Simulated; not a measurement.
# LaBi₃: crystal structure

LaBi₃ (space group Pm3̄m, No. 221), a = 4.939 Å. The picture shows the structure after relaxing cell and atoms with PBEsol.

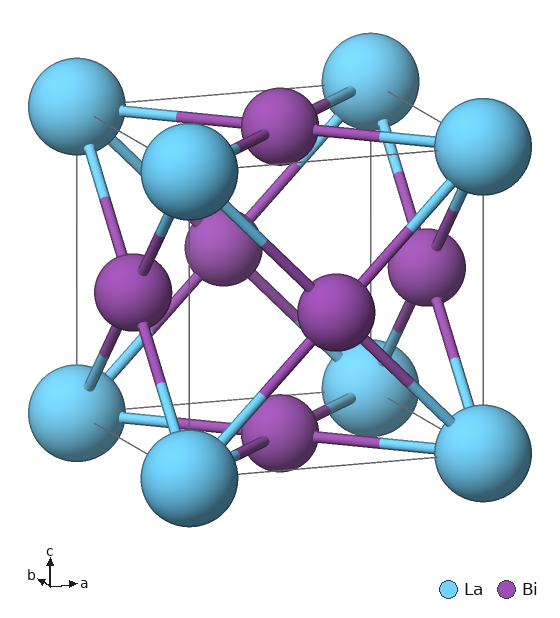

The frame is the conventional cell.

Each La has twelve Bi neighbours, 3.49 Å away, at the corners of a regular cuboctahedron. Each Bi has four La neighbours, 3.49 Å away, in a flat square.

The conventional cell holds 1 formula unit in 120.5 Å³, which makes a density of 10.55 g/cm³. The structure is taken as given: this run doesn't tell whether it is the form that the compound takes at room conditions.

The run (cell relaxation, PBEsol, LaBi3, 4 atoms, k-mesh 8×8×8, cutoff 420 eV) took 13 s on 4 threads of Arm Neoverse V1, shared host.
